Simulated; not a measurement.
## O_i (6-fold void) in Ga2O3 (R-3c), charge 0

One charge state (0) of a self-interstitial in Ga2O3 (R-3c), run in a cell of 80 host atoms with 1 O put in.

Calculated with an electronic-structure code; plane-wave PAW DFT, PBEsol; relaxation and single points of a defect supercell.

## 1. The structure

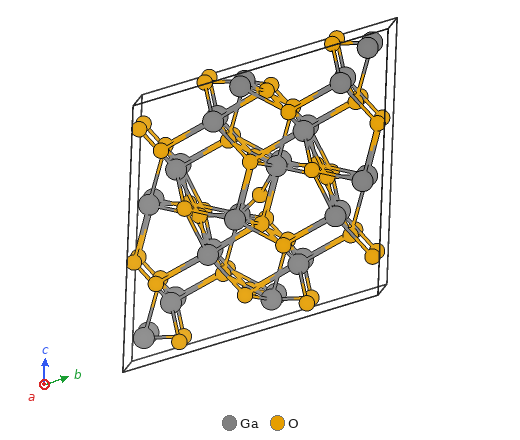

Start, viewed slightly off an axis; gallium grey, oxygen orange. Bonds to atoms that aren't drawn are left out.

The cell holds 81 atoms: 32 Ga and 49 O. Cell: a = 10.665 Å, b = 10.665 Å, c = 10.665 Å, α = 55.9°, β = 55.9°, γ = 55.9°. It derives from Ga2O3 (space group R-3c). Nearest the centre at fractional (0.011, 0.009, 0.480): O81 at 0.00 Å, Ga61 at 1.95 Å, Ga13 at 1.95 Å, O49 at 1.95 Å, O6 at 1.95 Å, O55 at 2.08 Å, O28 at 2.08 Å, O80 at 2.21 Å.

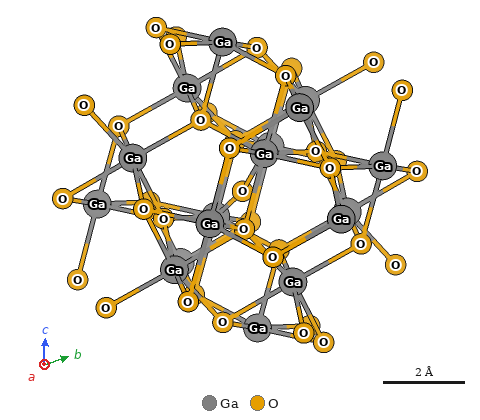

The atoms within 5 Å of the centre.

The host's dielectric constants go in as inputs: (4.48, 4.48, 4.34) for the electrons alone, (13.08, 13.08, 18.82) with the ions, from a response run on this crystal (DFPT, PBEsol) at that run's own cell.

The cell's shortest repeat is 10.0 Å.

Spin is on, and the cell's moment is fixed at 2 μB.

## 2. Relaxation, PBEsol

Each atom starts 0.05 Å or so off its site in a random direction. Forces are taken at one point at (¼, ¼, ¼). The moment is locked at 2 μB to get this spin state; other moments, where tried, are runs of their own.

File q0_M2.relax/input.yaml:

```yaml
crystal:
  lattice:
    - [5.00103267, 2.88734759, 8.96582704]
    - [-5.00103267, 2.88734759, 8.96582704]
    - [0.0, -5.77469509, 8.96582708]
  atoms:
    - { symbol: Ga, position: [0.42786234, 0.42786234, 0.42786234] }
    - { symbol: Ga, position: [0.32213766, 0.32213766, 0.32213766] }
    - { symbol: Ga, position: [0.07213766, 0.07213766, 0.07213766] }
    - { symbol: Ga, position: [0.17786234, 0.17786234, 0.17786234] }
    - { symbol: O, position: [0.375, 0.2236078, 0.0263922] }
    - { symbol: O, position: [0.2236078, 0.0263922, 0.375] }
    - { symbol: O, position: [0.0263922, 0.375, 0.2236078] }
    - { symbol: O, position: [0.125, 0.2763922, 0.4736078] }
    - { symbol: O, position: [0.4736078, 0.125, 0.2763922] }
    - { symbol: O, position: [0.2763922, 0.4736078, 0.125] }
    - { symbol: Ga, position: [0.42786234, 0.42786234, 0.92786234] }
    - { symbol: Ga, position: [0.32213766, 0.32213766, 0.82213766] }
    - { symbol: Ga, position: [0.07213766, 0.07213766, 0.57213766] }
    - { symbol: Ga, position: [0.17786234, 0.17786234, 0.67786234] }
    - { symbol: O, position: [0.375, 0.2236078, 0.5263922] }
    - { symbol: O, position: [0.2236078, 0.0263922, 0.875] }
    - { symbol: O, position: [0.0263922, 0.375, 0.7236078] }
    - { symbol: O, position: [0.125, 0.2763922, 0.9736078] }
    - { symbol: O, position: [0.4736078, 0.125, 0.7763922] }
    - { symbol: O, position: [0.2763922, 0.4736078, 0.625] }
    - { symbol: Ga, position: [0.42786234, 0.92786234, 0.42786234] }
    - { symbol: Ga, position: [0.32213766, 0.82213766, 0.32213766] }
    - { symbol: Ga, position: [0.07213766, 0.57213766, 0.07213766] }
    - { symbol: Ga, position: [0.17786234, 0.67786234, 0.17786234] }
    - { symbol: O, position: [0.375, 0.7236078, 0.0263922] }
    - { symbol: O, position: [0.2236078, 0.5263922, 0.375] }
    - { symbol: O, position: [0.0263922, 0.875, 0.2236078] }
    - { symbol: O, position: [0.125, 0.7763922, 0.4736078] }
    - { symbol: O, position: [0.4736078, 0.625, 0.2763922] }
    - { symbol: O, position: [0.2763922, 0.9736078, 0.125] }
    - { symbol: Ga, position: [0.42786234, 0.92786234, 0.92786234] }
    - { symbol: Ga, position: [0.32213766, 0.82213766, 0.82213766] }
    - { symbol: Ga, position: [0.07213766, 0.57213766, 0.57213766] }
    - { symbol: Ga, position: [0.17786234, 0.67786234, 0.67786234] }
    - { symbol: O, position: [0.375, 0.7236078, 0.5263922] }
    - { symbol: O, position: [0.2236078, 0.5263922, 0.875] }
    - { symbol: O, position: [0.0263922, 0.875, 0.7236078] }
    - { symbol: O, position: [0.125, 0.7763922, 0.9736078] }
    - { symbol: O, position: [0.4736078, 0.625, 0.7763922] }
    - { symbol: O, position: [0.2763922, 0.9736078, 0.625] }
    - { symbol: Ga, position: [0.92786234, 0.42786234, 0.42786234] }
    - { symbol: Ga, position: [0.82213766, 0.32213766, 0.32213766] }
    - { symbol: Ga, position: [0.57213766, 0.07213766, 0.07213766] }
    - { symbol: Ga, position: [0.67786234, 0.17786234, 0.17786234] }
    - { symbol: O, position: [0.875, 0.2236078, 0.0263922] }
    - { symbol: O, position: [0.7236078, 0.0263922, 0.375] }
    - { symbol: O, position: [0.5263922, 0.375, 0.2236078] }
    - { symbol: O, position: [0.625, 0.2763922, 0.4736078] }
    - { symbol: O, position: [0.9736078, 0.125, 0.2763922] }
    - { symbol: O, position: [0.7763922, 0.4736078, 0.125] }
    - { symbol: Ga, position: [0.92786234, 0.42786234, 0.92786234] }
    - { symbol: Ga, position: [0.82213766, 0.32213766, 0.82213766] }
    - { symbol: Ga, position: [0.57213766, 0.07213766, 0.57213766] }
    - { symbol: Ga, position: [0.67786234, 0.17786234, 0.67786234] }
    - { symbol: O, position: [0.875, 0.2236078, 0.5263922] }
    - { symbol: O, position: [0.7236078, 0.0263922, 0.875] }
    - { symbol: O, position: [0.5263922, 0.375, 0.7236078] }
    - { symbol: O, position: [0.625, 0.2763922, 0.9736078] }
    - { symbol: O, position: [0.9736078, 0.125, 0.7763922] }
    - { symbol: O, position: [0.7763922, 0.4736078, 0.625] }
    - { symbol: Ga, position: [0.92786234, 0.92786234, 0.42786234] }
    - { symbol: Ga, position: [0.82213766, 0.82213766, 0.32213766] }
    - { symbol: Ga, position: [0.57213766, 0.57213766, 0.07213766] }
    - { symbol: Ga, position: [0.67786234, 0.67786234, 0.17786234] }
    - { symbol: O, position: [0.875, 0.7236078, 0.0263922] }
    - { symbol: O, position: [0.7236078, 0.5263922, 0.375] }
    - { symbol: O, position: [0.5263922, 0.875, 0.2236078] }
    - { symbol: O, position: [0.625, 0.7763922, 0.4736078] }
    - { symbol: O, position: [0.9736078, 0.625, 0.2763922] }
    - { symbol: O, position: [0.7763922, 0.9736078, 0.125] }
    - { symbol: Ga, position: [0.92786234, 0.92786234, 0.92786234] }
    - { symbol: Ga, position: [0.82213766, 0.82213766, 0.82213766] }
    - { symbol: Ga, position: [0.57213766, 0.57213766, 0.57213766] }
    - { symbol: Ga, position: [0.67786234, 0.67786234, 0.67786234] }
    - { symbol: O, position: [0.875, 0.7236078, 0.5263922] }
    - { symbol: O, position: [0.7236078, 0.5263922, 0.875] }
    - { symbol: O, position: [0.5263922, 0.875, 0.7236078] }
    - { symbol: O, position: [0.625, 0.7763922, 0.9736078] }
    - { symbol: O, position: [0.9736078, 0.625, 0.7763922] }
    - { symbol: O, position: [0.7763922, 0.9736078, 0.625] }
    - { symbol: O, position: [0.011448, 0.008816, 0.479736] }
  host:
    repeats: [2, 2, 2]
    atoms:
      - { symbol: Ga, position: [0.85572467, 0.85572467, 0.85572467] }
      - { symbol: Ga, position: [0.64427533, 0.64427533, 0.64427533] }
      # ... 8 more atoms of the perfect host
basis:
  ecutwfc: 420
  xc_grid: 2
hamiltonian:
  xc: pbesol
  pseudopotentials: { kind: paw, paw: { folder: soft_1 }, xc_functional: pbe }
kpoints:
  mp_grid: { grid: [1, 1, 1], shift: [0.25, 0.25, 0.25] }
magnetization:
  spin_polarized: true
  initial_magnetization: 2
  spin_locking: { lock_magnetization: hard }
scf:
  occupations: { method: fixed }
  max_iter: 60
output:
  forces: true
  charged_corrections:
    epsilon: [4.48, 4.48, 4.34]
    static_epsilon: [13.08, 13.08, 18.82]
    defect_position: [0.011448, 0.008816, 0.479736]
relax:
  f_tol: 0.02
  max_steps: 80
  random_displacement: { amplitude: 0.05, seed: 8930 }
checkpoint:
  write: "../q0_M2.relax.run"
  compress: false
  write_wavefunctions: true
  write_every: 100000
```

Run with:

```console
$ dft run input.yaml --threads 4 --pin off --max-ram 15073MiB --backend cpu --events-out ev --progress --plain --runs-dir out
```

Numbers of over 12 decimals in the logs are rounded to 6 here.

Output:

```text
[... repeated set-up lines and file paths are left out, and long positions are rounded to six places ...]
Engine: dft, aarch64-unknown-linux-gnu
Pseudopotentials: kind: paw
Pseudopotential: Ga, paw, valence charge 13, recommended cutoff 420 eV (normal), soft_1/Ga.paw
Pseudopotential: O, paw, valence charge 6, recommended cutoff 420 eV (normal), soft_1/O.paw
Functional definition: PBEsol
  exchange = pbesol_x
  correlation = pbesol_c
Crystal: 81 atoms, lattice volume = 776.784 Å³
Basis set: ecut = 420 eV, 15215 PW (Γ), exchange–correlation on 144×144×144 points (8 copies of the dense FFT grid, shifted against one another)
Bands: 437, of which v1, the nominal top of the filled ones, is band 355 counted from 1 (354 counted from 0)
Symmetry: 1 space group operations
k-points: 1
Non-local potential: Ga, projectors of the file, l = 0: 2, l = 1: 2, l = 2: 3, l = 3: 1
Non-local potential: O, projectors of the file, l = 0: 2, l = 1: 2, l = 2: 1
PAW form: soft (Blöchl's): semilocal exchange-correlation on the pseudo side does not see the compensation charge
PAW frozen core: Ga, regenerated for the run's functional, and the local potential with it (the file was generated under x = pbe(κ = 0.804, μ = 0.219515), c = pbe(β = 0.066725))
PAW frozen core: O, regenerated for the run's functional, and the local potential with it (the file was generated under x = pbe(κ = 0.804, μ = 0.219515), c = pbe(β = 0.066725))
PAW one-centre angular grid: Ga, 590 points (default); XC on 64 Gauss nodes
PAW one-centre angular grid: O, 110 points (default); XC on 64 Gauss nodes
Initial density: superposition of atomic densities (chi_scale 0.1, normalization cell, long waves kept (reshape's long-wave potential 0.30 eV rms))
Starting moments: Σ|m| = 2 μB on 81 of 81 sites
Initial wavefunctions: pseudopotential atomic-orbital guess
Functional: x = pbesol(κ = 0.804, μ = 0.123457), c = pbesol(β = 0.046)
SCF iter   1: F=—  HF=-147302.904395 eV  |F-HF|=—  |Δ(HF+E_count)|=         —  Δρ=6.81e-2 (↑5.92e-2 ↓6.81e-2)  dr2=6.82e1  dr2_m=8.54e-1  M=2.000 μB ∫|m|=2.088 μB  β_m=0.30  ethr=3.10e-3  ⟨swp⟩=4.0  Hψ=2349  notcnv=0  defer=154
preconditioner: auto → Resta (q_TF=auto, 2.688 Å⁻¹)  ε∞=4.5  [insulator: Δε(μ)=0.091 eV  Ē_g=19.002 eV  n_scr=276 (ndim 8)  ℏωp=35.5 eV  f_vac=0.000  ε∞_Penn≈4.5]
spin=Collinear: Resta preconditioning applied to the charge; magnetization (m = ρ↑ − ρ↓) channel mixes plain (no charge-response kernel on spin).
SCF iter   2: F=—  HF=-147292.806417 eV  |F-HF|=—  |Δ(HF+E_count)|=    1.01e1  Δρ=4.41e-2 (↑4.41e-2 ↓4.31e-2)  dr2=2.29e1  dr2_m=1.28e0  M=2.000 μB ∫|m|=2.076 μB  β_m=0.47  ethr=3.10e-3  ⟨swp⟩=2.5  Hψ=1621  notcnv=0  defer=157
SCF iter   3: F=—  HF=-147287.155506 eV  |F-HF|=—  |Δ(HF+E_count)|=    5.65e0  Δρ=2.44e-2 (↑1.79e-2 ↓2.44e-2)  dr2=7.13e0  dr2_m=5.21e-1  M=2.000 μB ∫|m|=2.112 μB  β_m=0.58  ethr=3.10e-3  ⟨swp⟩=2.5  Hψ=1571  notcnv=0  defer=159
SCF iter   4: F=—  HF=-147284.902320 eV  |F-HF|=—  |Δ(HF+E_count)|=    2.25e0  Δρ=5.16e-3 (↑5.16e-3 ↓4.93e-3)  dr2=9.78e-1  dr2_m=1.08e-2  M=2.000 μB ∫|m|=2.154 μB  β_m=0.58  ethr=1.00e-3  ⟨swp⟩=2.0  Hψ=1569  notcnv=0  defer=159
SCF iter   5: F=—  HF=-147284.819194 eV  |F-HF|=—  |Δ(HF+E_count)|=   8.31e-2  Δρ=3.24e-3 (↑3.24e-3 ↓2.56e-3)  dr2=2.85e-1  dr2_m=5.32e-3  M=2.000 μB ∫|m|=2.147 μB  β_m=0.73  ethr=1.38e-4  ⟨swp⟩=2.5  Hψ=1548  notcnv=0  defer=160
SCF iter   6: F=—  HF=-147284.842212 eV  |F-HF|=—  |Δ(HF+E_count)|=   2.30e-2  Δρ=1.27e-3 (↑1.27e-3 ↓1.26e-3)  dr2=3.79e-2  dr2_m=2.27e-3  M=2.000 μB ∫|m|=2.134 μB  β_m=0.79  ethr=4.01e-5  ⟨swp⟩=2.5  Hψ=1504  notcnv=0  defer=160
SCF iter   7: F=—  HF=-147284.845261 eV  |F-HF|=—  |Δ(HF+E_count)|=   3.05e-3  Δρ=5.14e-4 (↑4.67e-4 ↓5.14e-4)  dr2=6.16e-3  dr2_m=1.89e-4  M=2.000 μB ∫|m|=2.129 μB  β_m=0.77  ethr=5.34e-6  ⟨swp⟩=2.5  Hψ=1549  notcnv=0  defer=160
SCF iter   8: F=—  HF=-147284.843924 eV  |F-HF|=—  |Δ(HF+E_count)|=   1.34e-3  Δρ=2.44e-4 (↑1.94e-4 ↓2.44e-4)  dr2=1.44e-3  dr2_m=4.09e-5  M=2.000 μB ∫|m|=2.131 μB  β_m=0.74  ethr=8.68e-7  ⟨swp⟩=2.0  Hψ=1433  notcnv=0  defer=160
SCF iter   9: F=—  HF=-147284.843839 eV  |F-HF|=—  |Δ(HF+E_count)|=   8.50e-5  Δρ=7.49e-5 (↑7.49e-5 ↓7.19e-5)  dr2=1.42e-4  dr2_m=5.53e-6  M=2.000 μB ∫|m|=2.132 μB  β_m=0.73  ethr=2.02e-7  ⟨swp⟩=2.0  Hψ=1431  notcnv=0  defer=160
SCF iter  10: F=—  HF=-147284.843853 eV  |F-HF|=—  |Δ(HF+E_count)|=   1.39e-5  Δρ=4.50e-5 (↑2.24e-5 ↓4.50e-5)  dr2=2.10e-5  dr2_m=3.37e-6  M=2.000 μB ∫|m|=2.132 μB  β_m=0.79  ethr=1.99e-8  ⟨swp⟩=2.0  Hψ=1429  notcnv=0  defer=160
SCF iter  11: F=-147284.843851 eV  HF=-147284.843858 eV  |F-HF|=7.24e-6  |Δ(HF+E_count)|=   5.48e-6  Δρ=2.18e-5 (↑1.94e-5 ↓2.18e-5)  dr2=9.80e-6  dr2_m=1.94e-7  M=2.000 μB ∫|m|=2.132 μB  ethr=1.41e-9  ⟨swp⟩=4.0  Hψ=2306  notcnv=0
SCF 1 converged in 11 iterations: F = -147284.843851 eV  dr2 = 9.80e-6
  greatest PAW one-centre occupation: 0.998 electrons in one spin orbital (limit 2), on the Ga atom at site 12 (counted from 0), in its partial waves of l = 2
relax step   1: F+E_penalty+E_count = -147284.84385120 eV  Δ(F+E_penalty+E_count) = +0.000e0 eV  max|allowed force component| = 2.683e0 eV/Å  Δτ_max = 0.0000 Å  (11 SCF iters, dr2 threshold 1.00e-5 eV, accepted)
[... the SCF cycles and remarks between the steps are left out from here to the last step ...]
relax step   2: F+E_penalty+E_count = -147286.81975345 eV  Δ(F+E_penalty+E_count) = -1.976e0 eV  max|allowed force component| = 9.984e-1 eV/Å  Δτ_max = 0.1373 Å  (7 SCF iters, dr2 threshold 1.00e-4 eV, accepted)
relax step   3: F+E_penalty+E_count = -147287.49590455 eV  Δ(F+E_penalty+E_count) = -6.762e-1 eV  max|allowed force component| = 3.444e-1 eV/Å  Δτ_max = 0.1014 Å  (7 SCF iters, dr2 threshold 6.23e-5 eV, accepted)
relax step   4: F+E_penalty+E_count = -147287.51025159 eV  Δ(F+E_penalty+E_count) = -1.435e-2 eV  max|allowed force component| = 1.779e-1 eV/Å  Δτ_max = 0.0303 Å  (6 SCF iters, dr2 threshold 1.41e-5 eV, accepted)
relax step   5: F+E_penalty+E_count = -147287.51696176 eV  Δ(F+E_penalty+E_count) = -6.710e-3 eV  max|allowed force component| = 3.011e-2 eV/Å  Δτ_max = 0.0100 Å  (6 SCF iters, dr2 threshold 3.77e-6 eV, accepted)
SCF iter   1: F=—  HF=-147287.517486 eV  |F-HF|=—  |Δ(HF+E_count)|=         —  Δρ=7.19e-4 (↑4.34e-4 ↓7.19e-4)  dr2=1.69e-3  dr2_m=1.51e-3  M=2.000 μB ∫|m|=2.172 μB  β_m=0.30  ethr=2.76e-6  ⟨swp⟩=4.0  Hψ=1960  notcnv=0  defer=160
SCF iter   2: F=—  HF=-147287.517656 eV  |F-HF|=—  |Δ(HF+E_count)|=   1.70e-4  Δρ=5.04e-4 (↑3.18e-4 ↓5.04e-4)  dr2=7.01e-4  dr2_m=8.00e-4  M=2.000 μB ∫|m|=2.172 μB  β_m=0.63  ethr=2.39e-7  ⟨swp⟩=2.0  Hψ=1612  notcnv=0  defer=156
SCF iter   3: F=—  HF=-147287.518009 eV  |F-HF|=—  |Δ(HF+E_count)|=   3.53e-4  Δρ=1.19e-4 (↑6.81e-5 ↓1.19e-4)  dr2=1.94e-4  dr2_m=1.99e-5  M=2.000 μB ∫|m|=2.172 μB  β_m=0.55  ethr=9.87e-8  ⟨swp⟩=2.0  Hψ=1431  notcnv=0  defer=155
SCF iter   4: F=—  HF=-147287.517998 eV  |F-HF|=—  |Δ(HF+E_count)|=   1.10e-5  Δρ=2.11e-5 (↑2.11e-5 ↓1.77e-5)  dr2=4.27e-6  dr2_m=1.04e-6  M=2.000 μB ∫|m|=2.172 μB  β_m=0.77  ethr=2.73e-8  ⟨swp⟩=2.0  Hψ=1386  notcnv=0  defer=155
SCF iter   5: F=—  HF=-147287.517152 eV  |F-HF|=—  |Δ(HF+E_count)|=   8.46e-4  Δρ=9.65e-6 (↑7.33e-6 ↓9.65e-6)  dr2=1.63e-6  dr2_m=5.27e-8  M=2.000 μB ∫|m|=2.172 μB  β_m=0.66  ethr=6.01e-10  ⟨swp⟩=2.0  Hψ=1429  notcnv=0  defer=155
SCF iter   6: F=—  HF=-147287.517151 eV  |F-HF|=—  |Δ(HF+E_count)|=   3.49e-7  Δρ=2.72e-6 (↑1.76e-6 ↓2.72e-6)  dr2=1.29e-7  dr2_m=6.28e-9  M=2.000 μB ∫|m|=2.172 μB  β_m=0.64  ethr=2.29e-10  ⟨swp⟩=2.0  Hψ=1427  notcnv=0  defer=155
SCF iter   7: F=-147287.517151 eV  HF=-147287.517151 eV  |F-HF|=4.92e-9  |Δ(HF+E_count)|=   2.56e-9  Δρ=9.06e-7 (↑7.96e-7 ↓9.06e-7)  dr2=1.89e-8  dr2_m=1.06e-9  M=2.000 μB ∫|m|=2.172 μB  ethr=1.41e-11  ⟨swp⟩=3.0  Hψ=2254  notcnv=0
SCF 6 converged in 7 iterations: F = -147287.517151 eV  dr2 = 1.89e-8
relax step   6: F+E_penalty+E_count = -147287.51715139 eV  Δ(F+E_penalty+E_count) = -1.896e-4 eV  max|allowed force component| = 2.458e-3 eV/Å  Δτ_max = 0.0087 Å  (7 SCF iters, accepted)
NSCF: frozen V_eff on 1 k-points
the band table was solved once a step of the walk had ended and its energy, with any forces and stress, was formed, with the checks that follow a solve (3303 applications of the Hamiltonian). They found nothing against the state; [...]
SCF converged after 7 iterations
Stability checked in part: among states of this total moment the steps that led to this state did not find it unstable. No probe was made; neither looks for a lower state of another moment (fixed_total_moment; see scf.lower_state_search)
Magnetization: 2.0000 μB (356.0000 up, 354.0000 down)
Absolute magnetization: 2.1718 μB (∫|ρ↑−ρ↓|, with the PAW one-centre terms)
Spin contamination: 0.0068 ħ² per cell (⟨S²⟩ above its minimum at these occupations)
Per-site moments (μB) at R_I (Å): [(-2.1765414006984656e-5, 0.794818), (0.000158105, 0.793942), (0.00113568, 0.790262), [... 78 left out ...]
Free energy (F): -147287.517151 eV
Harris-Foulkes:  -147287.517151 eV  (|F-HF|=4.92e-9)
Internal energy: -147287.517151 eV  (E = F + TS)
E sigma→0 (E₀):  -147287.517151 eV
Fermi energy:    9.870885 (↑ 9.459467, ↓ 9.870885) eV
--- Per-component energies (eV) ---
  E_band       = 20.442436
  E_kinetic    = 11878.444556
  E_local      = -51155.915758  (includes V_loc(G=0)·N_el)
  E_nonlocal   = -152.683178
  E_hartree    = 30691.892227
  E_xc         = -5439.049976
  E_vxc        = -6206.609931  (∫ρ·V_xc dr)
  E_paw        = -70492.789610  (= ΣΔE_a)
  E_vpaw       = -15726.608422  (= ΣTr[D̂ρ^β])
  E_aug_tail   = 0.031985  (compensation charges beyond the density's cutoff)
  E_ewald      = -62646.791837
  E_core_change = 29.344439  (= ΣΔE_core)
  E_smearing   = -0.000000  (= −TS)
  E_closure    = -0.000000  (closes the sum)
  Σ components = -147287.517151   (vs F -147287.517151, Δ=0.00e0)
--- Forces (eV/Å), atoms counted from 1 ---
  atom   1  Ga    -0.00057322    -0.00018002     0.00146878
  atom   2  Ga     0.00029488    -0.00045811    -0.00064961
  [... 1 atom left out ...]
  atom   4  Ga     0.00072680    -0.00076784     0.00153549
  [... 1 atom left out ...]
  atom   6  O      0.00114270     0.00112810     0.00133268
  [... 6 atoms left out ...]
  atom  13  Ga     0.00019484     0.00016248    -0.00025444
  [... 14 atoms left out ...]
  atom  28  O      0.00100383     0.00041490    -0.00130071
  [... 8 atoms left out ...]
  atom  37  O      0.00026578    -0.00099822     0.00140595
  [... 11 atoms left out ...]
  atom  49  O     -0.00052533     0.00050461    -0.00151125
  [... 5 atoms left out ...]
  atom  55  O     -0.00127603    -0.00077168     0.00114596
  [... 5 atoms left out ...]
  atom  61  Ga    -0.00021512    -0.00021165     0.00100180
  [... 18 atoms left out ...]
  atom  80  O     -0.00073415    -0.00083549    -0.00160114
  atom  81  O      0.00017810     0.00063275    -0.00214866
  max |Σ_I F_I| component: 1.31e-4 eV/Å
--- Band table (eV) ---
  k-point 0 ↑: bands = ["-10.0993", "-9.5883", "-9.2451", "-8.9934", [... 429 left out ...] "20.8080", "20.8285", "20.9961", "21.1246"]
  k-point 0 ↓: bands = ["-9.8524", "-9.3755", "-9.0433", "-8.9757", [... 429 left out ...] "20.8215", "20.8388", "21.0089", "21.1318"]
--- Relaxed structure (6 steps of the walk, 6 accepted, 0 SCFs on fresh bases) ---
  F+E_penalty+E_count = -147287.51715139 eV   max|allowed force component| = 2.458e-3 eV/Å
  atoms:
    - { symbol: Ga, position: [0.428364, 0.427727, 0.426998] }
    - { symbol: Ga, position: [0.322137, 0.321962, 0.321135] }
    [... 1 atom left out ...]
    - { symbol: Ga, position: [0.177636, 0.180593, 0.172973] }
    [... 1 atom left out ...]
    - { symbol: O, position: [0.239483, 0.031884, 0.361331] }
    [... 6 atoms left out ...]
    - { symbol: Ga, position: [0.073090, 0.073294, 0.572813] }
    [... 14 atoms left out ...]
    - { symbol: O, position: [0.137400, 0.761485, 0.467949] }
    [... 8 atoms left out ...]
    - { symbol: O, position: [0.031690, 0.861799, 0.739232] }
    [... 11 atoms left out ...]
    - { symbol: O, position: [0.968233, 0.137610, 0.260987] }
    [... 5 atoms left out ...]
    - { symbol: O, position: [0.861619, 0.239717, 0.531377] }
    [... 5 atoms left out ...]
    - { symbol: Ga, position: [0.927568, 0.927764, 0.427257] }
    [... 18 atoms left out ...]
    - { symbol: O, position: [0.761300, 0.968430, 0.637115] }
    - { symbol: O, position: [0.000734, 0.000943, 0.500475] }
```

It took 4.4 min on 4 threads of Arm Neoverse V2, shared host; peak memory 4 GiB.

[end of part 1 of 2]

[Logs are printed without paths, hosts, clocks, repeated set-up lines and the standing remarks that a program may print on its own settings, such as how far it seeks lower states.]

[Hosts, paths, dates, database ids (printed as entryN), source tags and the programs' standing remarks are cut or masked in the printed files.]

[A defect's name tells the site on which it was built; relaxed atoms can leave that site.]

[For some hosts the program warned that the k-mesh of the response run may be too coarse for force constants and the static dielectric constant; such warnings are not shown here.]
